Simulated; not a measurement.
# Single-point calculation, with input and output: MnHg

MnHg (Pm-3m, 2 atoms in the cell), computed with DFT r2SCAN, scalar-relativistic, plane waves, PAW, spin-polarised.

The structure derives from an entry of the Crystallography Open Database. Figures and captions count atoms from 1; the log counts them from 0 in places.

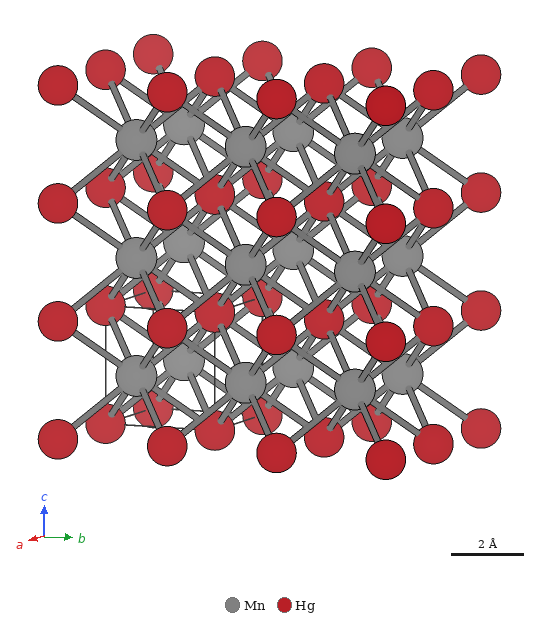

*The structure (ball-and-stick view of the cell of the calculation, repeated 2 × 3 × 3, seen slightly off an axis). An atom can appear more than once, as a periodic image.*

## Input
```yaml
crystal:
  lattice:
    - [3.315, 0.0, 0.0]
    - [0.0, 3.315, 0.0]
    - [0.0, 0.0, 3.315]
  atoms:
    - { symbol: Mn, position: [0.5, 0.5, 0.5], spin: 4.0 }
    - { symbol: Hg, position: [0.0, 0.0, 0.0] }
basis:
  ecutwfc: 500
kpoints:
  mp_grid: { grid: [12, 12, 12] }
hamiltonian:
  xc: r2scan
scf:
  occupations: { method: gaussian, width: 0.1 }
  lower_state_search: "off"
output:
  forces: true
  stress: true
  eigenvalues: true
  populations: true
  write_density: true
  write_potential: true
  elf: true
  volumetric_format: npy
magnetization:
  spin_polarized: true
```

Machine: 1 thread of INTEL XEON PLATINUM @ 2.10GHz (Emerald Rapids), 24 GiB of memory available, shared host.

Launched with:
```bash
dft run input.yaml --threads 1 --pin off --max-ram 2560MiB --backend cpu --events-out ev --progress --plain --runs-dir out
```

## Log
```
Engine: dft, x86_64-unknown-linux-gnu
Pseudopotentials: kind: paw
Pseudopotential: Mn, paw, valence charge 15, recommended cutoff 500 eV (meta_gga), Mn.paw
Pseudopotential: Hg, paw, valence charge 20, recommended cutoff 500 eV (meta_gga), Hg.paw
Functional definition: r2SCAN
  parameter k0 = 0.174
  parameter k1 = 0.065
  parameter a1 = 4.9479
  exchange = r2scan_x(k0 = k0, k1 = k1, a1 = a1)
  correlation = r2scan_c
Crystal: 2 atoms, lattice volume = 36.429 Å³
Basis set: ecut = 500 eV, 925 PW (Γ), exchange–correlation on 100×100×100 points (64 copies of the dense FFT grid, shifted against one another)
Bands: 24, of which v1, the nominal top of the filled ones, is band 18 counted from 1 (17 counted from 0)
Symmetry: 48 space group operations
Space group: Pm-3m (ITA 221), of the structure as read, at distance tolerance 3.3e-5 Å
Magnetic group: BNS 221.92 (UNI 1594), of the structure as read, at distance tolerance 3.3e-5 Å
k-points: 84 of 1728
Non-local potential: Mn, projectors of the file, l = 0: 3, l = 1: 2, l = 2: 3, l = 3: 1
Non-local potential: Hg, projectors of the file, l = 0: 3, l = 1: 2, l = 2: 2, l = 3: 1
PAW form: soft (Blöchl's): semilocal exchange-correlation on the pseudo side does not see the compensation charge
PAW frozen core: Mn, regenerated for the run's functional (the file was generated under x = pbe(κ = 0.804, μ = 0.2195149727645171), c = pbe(β = 0.06672455060314922))
PAW frozen core: Hg, regenerated for the run's functional (the file was generated under x = pbe(κ = 0.804, μ = 0.2195149727645171), c = pbe(β = 0.06672455060314922))
PAW one-centre angular grid: Mn, 590 points (default); XC on 160 Gauss nodes
PAW one-centre angular grid: Hg, 590 points (default); XC on 160 Gauss nodes
Initial density: superposition of atomic densities (chi_scale 0.1, normalization cell)
Starting moments: Σ|m| = 4 μB on 1 of 2 sites
Initial wavefunctions: pseudopotential atomic-orbital guess
Functional: x = r2scan, c = r2scan; τ floored in thin density (d = 2e-4 eV/Å³)
SCF iter   1: F=-17729.048768 eV  HF=-17732.091894 eV  |F-HF|=3.04e0  |Δ(HF+E_count)|=         —  Δρ=5.81e-2 (↑5.81e-2 ↓3.40e-2)  dr2=3.58e0  dr2_τ=3.59e-2  dr2_m=9.03e-2  M=3.855 μB ∫|m|=4.048 μB  β_m=0.30  ethr=3.10e-3  ⟨swp⟩=4.7  Hψ=15539  notcnv=0
preconditioner: auto → Kerker (q_TF=auto, 2.710 Å⁻¹)  [metal: Δε(μ)=0.001 eV  Ē_g=10.583 eV  σ=0.100 eV  W_gap=0.00  n_scr=18 (ndim 8)  ℏωp=26.8 eV  f_vac=0.000  D(μ)=2.96/eV (n_scr^D=32)]
spin=Collinear: Kerker preconditioning applied to the charge; magnetization (m = ρ↑ − ρ↓) channel mixes plain (no charge-response kernel on spin).
SCF iter   2: F=-17731.218715 eV  HF=-17731.696351 eV  |F-HF|=4.78e-1  |Δ(HF+E_count)|=   3.96e-1  Δρ=2.97e-2 (↑2.97e-2 ↓1.81e-2)  dr2=6.82e-1  dr2_τ=5.93e-3  dr2_m=1.04e-1  M=4.005 μB ∫|m|=4.229 μB  β_m=1.20  ethr=3.10e-3  ⟨swp⟩=2.1  Hψ=7187  notcnv=0  defer=245
Mixer restart at iter 2: flushing history
spin-set hold released at iteration 2 (the charge has settled, or the pull on large starting moments outlasts its swing): the magnetisation degrees of freedom join the quasi-Newton model from the next iteration; the mixer history was flushed
SCF iter   3: F=-17731.540214 eV  HF=-17731.626872 eV  |F-HF|=8.67e-2  |Δ(HF+E_count)|=   6.95e-2  Δρ=1.07e-2 (↑1.00e-2 ↓1.07e-2)  dr2=2.34e-1  dr2_τ=1.19e-3  dr2_m=9.79e-4  M=4.060 μB ∫|m|=4.375 μB  β_m=1.20  ethr=1.95e-3  ⟨swp⟩=2.0  Hψ=6461  notcnv=0  defer=248  κ⁻¹=1.0e0(r=1)
SCF iter   4: F=-17731.650781 eV  HF=-17731.644172 eV  |F-HF|=6.61e-3  |Δ(HF+E_count)|=   1.73e-2  Δρ=6.29e-3 (↑6.29e-3 ↓6.02e-3)  dr2=5.91e-2  dr2_τ=5.21e-4  dr2_m=1.68e-3  M=4.113 μB ∫|m|=4.448 μB  β_m=1.20  ethr=6.69e-4  ⟨swp⟩=2.0  Hψ=5798  notcnv=0  defer=253  κ⁻¹=1.2e-1(r=2)
SCF iter   5: F=-17731.681031 eV  HF=-17731.665861 eV  |F-HF|=1.52e-2  |Δ(HF+E_count)|=   2.17e-2  Δρ=3.07e-3 (↑3.07e-3 ↓3.05e-3)  dr2=9.23e-3  dr2_τ=1.57e-4  dr2_m=2.72e-5  M=4.150 μB ∫|m|=4.484 μB  β_m=1.20  ethr=1.69e-4  ⟨swp⟩=2.1  Hψ=7710  notcnv=0  defer=249  κ⁻¹=1.5e-2(r=3)
SCF iter   6: F=-17731.684015 eV  HF=-17731.680914 eV  |F-HF|=3.10e-3  |Δ(HF+E_count)|=   1.51e-2  Δρ=2.08e-3 (↑1.72e-3 ↓2.08e-3)  dr2=2.96e-3  dr2_τ=5.89e-5  dr2_m=9.23e-5  M=4.170 μB ∫|m|=4.498 μB  β_m=1.20  ethr=2.64e-5  ⟨swp⟩=2.0  Hψ=8063  notcnv=0  defer=246  κ⁻¹=1.6e-3(r=4)
SCF iter   7: F=-17731.684673 eV  HF=-17731.684286 eV  |F-HF|=3.87e-4  |Δ(HF+E_count)|=   3.37e-3  Δρ=6.38e-4 (↑6.38e-4 ↓4.90e-4)  dr2=4.01e-4  dr2_τ=4.59e-6  dr2_m=1.14e-5  M=4.178 μB ∫|m|=4.506 μB  β_m=1.20  ethr=8.45e-6  ⟨swp⟩=2.0  Hψ=7266  notcnv=0  defer=246  κ⁻¹=4.5e-4(r=5)
SCF iter   8: F=-17731.684798 eV  HF=-17731.684599 eV  |F-HF|=1.98e-4  |Δ(HF+E_count)|=   3.14e-4  Δρ=3.95e-4 (↑3.92e-4 ↓3.95e-4)  dr2=1.42e-4  dr2_τ=2.88e-6  dr2_m=2.85e-6  M=4.179 μB ∫|m|=4.509 μB  β_m=1.20  ethr=1.14e-6  ⟨swp⟩=2.4  Hψ=6802  notcnv=0  defer=246  κ⁻¹=8.5e-5(r=6)
SCF iter   9: F=-17731.684873 eV  HF=-17731.684822 eV  |F-HF|=5.08e-5  |Δ(HF+E_count)|=   2.22e-4  Δρ=2.61e-4 (↑1.89e-4 ↓2.61e-4)  dr2=2.94e-5  dr2_τ=9.20e-7  dr2_m=2.82e-6  M=4.178 μB ∫|m|=4.510 μB  β_m=1.20  ethr=4.05e-7  ⟨swp⟩=2.0  Hψ=7273  notcnv=0  defer=246  κ⁻¹=3.1e-5(r=7)
SCF iter  10: F=-17731.684881 eV  HF=-17731.684870 eV  |F-HF|=1.15e-5  |Δ(HF+E_count)|=   4.78e-5  Δρ=1.58e-4 (↑1.11e-4 ↓1.58e-4)  dr2=1.29e-5  dr2_τ=3.21e-7  dr2_m=5.95e-7  M=4.177 μB ∫|m|=4.509 μB  β_m=1.20  ethr=8.40e-8  ⟨swp⟩=2.0  Hψ=5670  notcnv=0  defer=246  κ⁻¹=1.2e-5(r=8)
SCF iter  11: F=-17731.684886 eV  HF=-17731.684884 eV  |F-HF|=1.64e-6  |Δ(HF+E_count)|=   1.43e-5  Δρ=6.37e-5 (↑4.66e-5 ↓6.37e-5)  dr2=2.49e-6  dr2_τ=4.19e-8  dr2_m=1.61e-7  M=4.177 μB ∫|m|=4.509 μB  β_m=1.20  ethr=3.69e-8  ⟨swp⟩=2.0  Hψ=5721  notcnv=0  defer=246  κ⁻¹=4.2e-6(r=8)
SCF iter  12: F=-17731.684887 eV  HF=-17731.684885 eV  |F-HF|=1.47e-6  |Δ(HF+E_count)|=   1.43e-6  Δρ=2.32e-5 (↑2.32e-5 ↓2.23e-5)  dr2=3.40e-7  dr2_τ=7.20e-9  dr2_m=1.54e-9  M=4.177 μB ∫|m|=4.509 μB  β_m=1.20  ethr=7.12e-9  ⟨swp⟩=2.1  Hψ=5790  notcnv=0  defer=246  κ⁻¹=2.1e-6(r=8)
SCF iter  13: F=-17731.684887 eV  HF=-17731.684887 eV  |F-HF|=3.55e-7  |Δ(HF+E_count)|=   1.41e-6  Δρ=1.41e-5 (↑1.17e-5 ↓1.41e-5)  dr2=1.08e-7  dr2_τ=1.98e-9  dr2_m=2.94e-9  M=4.177 μB ∫|m|=4.509 μB  β_m=1.20  ethr=2.86e-10  ⟨swp⟩=11.4  Hψ=28289  notcnv=0  κ⁻¹=4.2e-6(r=8)
SCF iter  14: F=-17731.684887 eV  HF=-17731.684887 eV  |F-HF|=9.42e-9  |Δ(HF+E_count)|=   4.24e-7  Δρ=5.62e-6 (↑5.62e-6 ↓5.17e-6)  dr2=2.50e-8  dr2_τ=3.61e-10  dr2_m=4.83e-10  M=4.177 μB ∫|m|=4.509 μB  β_m=1.20  ethr=2.86e-10  ⟨swp⟩=8.4  Hψ=25225  notcnv=0  κ⁻¹=3.4e-6(r=8)
SCF iter  15: F=-17731.684887 eV  HF=-17731.684887 eV  |F-HF|=1.99e-8  |Δ(HF+E_count)|=   1.58e-9  Δρ=2.35e-6 (↑2.22e-6 ↓2.35e-6)  dr2=3.45e-9  dr2_τ=1.23e-10  dr2_m=1.03e-11  M=4.177 μB ∫|m|=4.509 μB  ethr=7.13e-11  ⟨swp⟩=6.5  Hψ=19472  notcnv=0
SCF 1 converged in 15 iterations: F = -17731.684887 eV  dr2 = 3.45e-9
  greatest PAW one-centre occupation: 1.005 electrons in one spin orbital (limit 2), on the Mn atom at site 0 (counted from 0), in its partial waves of l = 1
```

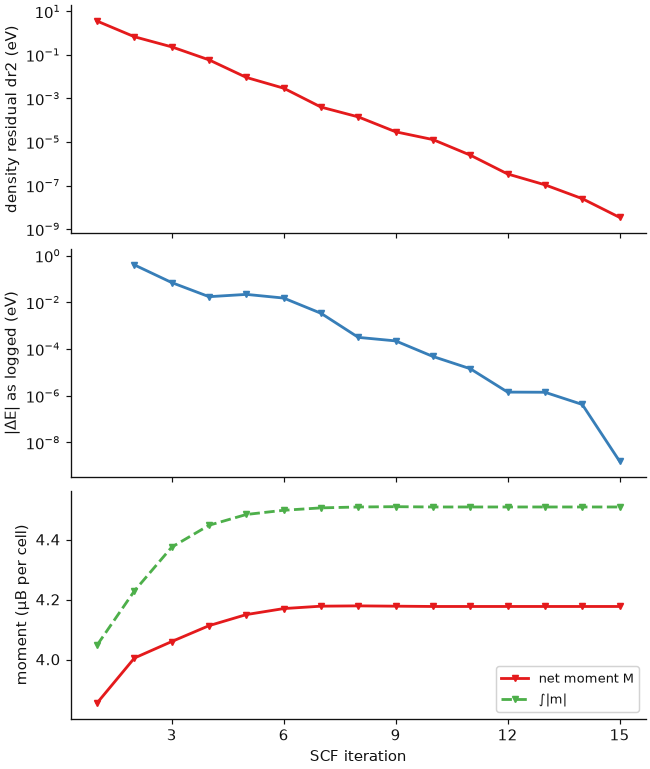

*Convergence of the self-consistent field: density residual dr2, size of the energy change and magnetic moment against the SCF iteration.*

The residual falls at every step. The net moment goes from 3.9 to 4.2 μB per cell.

```
this state was not tested for a lower state beside it, because the mixer in use, unlike msr1, does not test its closes by its own steps (another_mixer; see scf.mixing.algorithm and scf.lower_state_search)
SCF converged after 15 iterations
Magnetization: 4.1775 μB (19.5887 up, 15.4113 down)
Absolute magnetization: 4.5129 μB (∫|ρ↑−ρ↓|, with the PAW one-centre terms)
Spin contamination: 0.1964 ħ² per cell (⟨S²⟩ above its minimum at these occupations)
Per-site moments (μB) at R_I (Å): [(4.1949050560013355, 1.1842356130874832), (-0.034496680442835964, 1.1842356130874832)]
Free energy (F): -17731.684887 eV
Harris-Foulkes:  -17731.684887 eV  (|F-HF|=1.99e-8)
Internal energy: -17731.679986 eV  (E = F + TS)
E sigma→0 (E₀):  -17731.682437 eV
Entropy (-TS):   -0.004901 eV (-2.451 meV/atom)
Fermi energy:    16.450215 eV
--- Per-component energies (eV) ---
  E_band       = -638.610574
  E_kinetic    = 903.677206
  E_local      = -4253.763303  (includes V_loc(G=0)·N_el)
  E_nonlocal   = 324.536785
  E_hartree    = 1794.127995
  E_xc         = -316.606373
  E_vxc        = -449.811779  (∫ρ·V_xc dr)
  E_paw        = -11286.749370  (= ΣΔE_a)
  E_vpaw       = -782.824998  (= ΣTr[D̂ρ^β])
  E_aug_tail   = 0.000363  (compensation charges beyond the density's cutoff)
  E_vtau       = 31.318453  (kinetic-family band-sum trace: ∫τ·v_τ [+ j·A + Jᵃ·Aᵃ] dr)
  E_ewald      = -4896.471318
  E_core_change = -0.431971  (= ΣΔE_core)
  E_smearing   = -0.004901  (= −TS)
  E_closure    = 0.000000  (closes the sum)
  Σ components = -17731.684887   (vs F -17731.684887, Δ=0.00e0)
--- Forces (eV/Å), atoms counted from 1 ---
  atom   1  Mn     0.00000000    -0.00000000    -0.00000000
  atom   2  Hg    -0.00000000     0.00000000    -0.00000000
  max |Σ_I F_I| component: 9.82e-29 eV/Å
--- Stress (GPa, compression-positive) ---
        1.029172       0.000000       0.000000
       -0.000000       1.029172       0.000000
        0.000000       0.000000       1.029172
  P = ⅓ Tr σ = 1.0292 GPa (10.292 kbar)
--- Band table (eV; the first three rows and the last of 168) ---
  k-point 0 ↑: bands = ["-101.7299", "-69.1667", "-49.5263", "-49.5263", "-49.5263", "-36.6447", "-36.6447", "-36.6447", "6.1448", "7.5431", "7.5431", "8.7284", "8.7284", "8.7284", "12.4749", "12.4749", "13.3260", "13.3260", "13.3260", "21.2146", "21.2146", "21.2146", "25.1660", "27.5591"]
  k-point 1 ↑: bands = ["-101.7298", "-69.1667", "-49.5272", "-49.5262", "-49.5262", "-36.6458", "-36.6446", "-36.6446", "6.2581", "7.5635", "7.5965", "8.7070", "8.7070", "8.7396", "12.4510", "12.4898", "13.2706", "13.2706", "13.3108", "20.2777", "21.4253", "21.4253", "25.6560", "27.5581"]
  k-point 2 ↑: bands = ["-101.7298", "-69.1665", "-49.5297", "-49.5260", "-49.5260", "-36.6488", "-36.6445", "-36.6445", "6.5787", "7.6203", "7.7641", "8.6486", "8.6486", "8.7704", "12.3842", "12.5234", "13.1282", "13.1282", "13.2691", "18.5199", "22.0279", "22.0279", "26.0668", "27.5557"]
  k-point 83 ↓: bands = ["-101.6908", "-63.3957", "-49.4852", "-49.4852", "-49.4852", "-30.9124", "-30.9124", "-30.9124", "7.7356", "7.7356", "7.7356", "9.4318", "9.4318", "14.7580", "14.7580", "14.7580", "16.5527", "19.0370", "19.0370", "22.1639", "22.1639", "22.1639", "22.3337", "22.3337"]
--- Löwdin populations: 2 sites ---
  site symbol       q [e]    m [muB]
     0     Mn     14.7053     4.3216
     1     Hg     19.4006     0.0210
  spilling = 0.025547 (of n_electrons = 35.000000)
```

## File populations.tsv
```
# site	symbol	l	j	q_up	q_dn
# orbitals = lowdin
# n_electrons = 35.000000
# spilling = 0.025547
0	Mn	0_3S	-	0.999900	0.999921
0	Mn	0_4S	-	0.588162	0.523283
0	Mn	1_3P	-	2.999798	2.999504
0	Mn	2_3D	-	4.925602	0.669132
1	Hg	0_5S	-	0.996674	0.995750
1	Hg	0_6S	-	0.741513	0.765869
1	Hg	1_5P	-	2.998999	2.998022
1	Hg	2_5D	-	4.973577	4.930153
```

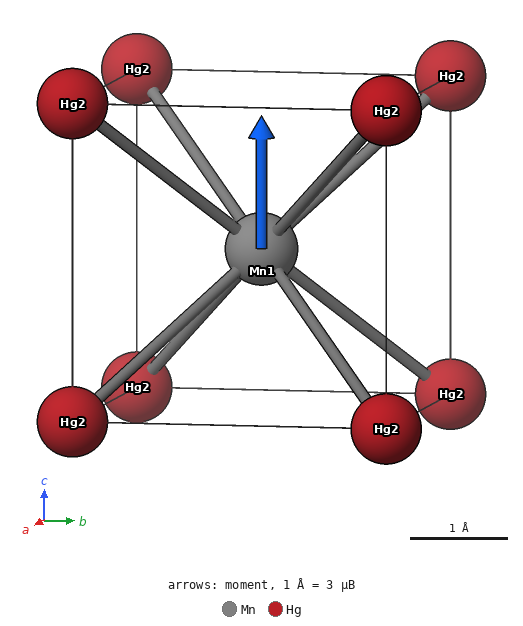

*Magnetic moments of the sites as blue arrows (ball-and-stick view of the cell of the calculation, seen slightly off an axis; atoms are numbered from 1 in the order of the input); small moments hardly show. The run is collinear, so the axis drawn is arbitrary.*

Site moments: Mn1 (4.19 μB). They are counted near the atoms and needn't add up to the moment of the cell.

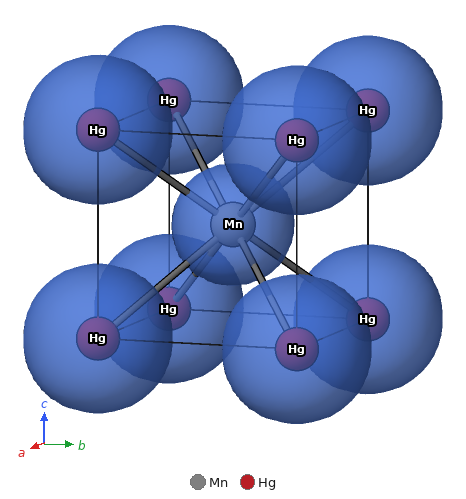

*Isosurface of the valence pseudo-density at 0.4 e/Å³ (blue), seen slightly off an axis. Sticks mark near contacts. The outline is the cell set on symmetry axes.*

At this value the density breaks into separate islands; it holds about 85 % of the electrons treated as valence (semicore included). It is pinched off along the Mn–Hg (2.87 Å) contacts. On the grid the lowest density along these lines, outside the cores, is 0.22 e/Å³ (Mn–Hg, 2.87 Å). In a PAW calculation such maps are meaningful between the atoms, not at the nuclei.

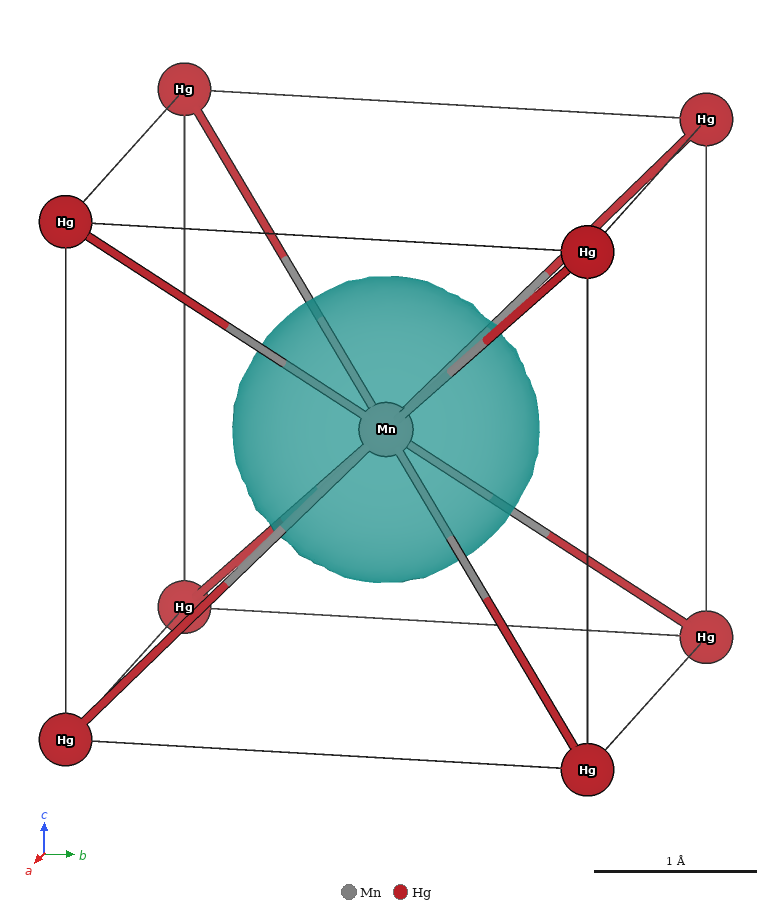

*Isosurface of the spin density at +0.2 e/Å³ (teal), seen slightly off an axis. Sticks mark near contacts. The outline is the cell set on symmetry axes.*

The cell of the calculation (2 atoms) carries 4.2 μB net.

## Results in brief

```json
{"quantity": "outcome", "value": "converged"}
{"quantity": "space group (tolerance 0.01 Å)", "value": "Pm-3m (221)"}
{"quantity": "electrons treated", "value": "35"}
{"quantity": "free energy", "value": "−17731.6849 eV"}
{"quantity": "Fermi energy", "value": "16.450 eV"}
{"quantity": "gap on the k-point mesh", "value": "none (metallic)"}
{"quantity": "net moment of the cell", "value": "4.18 μB"}
{"quantity": "integrated absolute moment", "value": "4.51 μB"}
{"quantity": "pressure", "value": "1.03 GPa"}
{"quantity": "largest force (length of the vector)", "value": "under 0.001 eV/Å"}
{"quantity": "wall time", "value": "24 s"}
{"quantity": "peak memory", "value": "0.55 GiB"}
```

The electronic state found may not be the lowest one. The program warns: the state was not tested for a lower one. Spin–orbit coupling is left out, which matters for Hg.
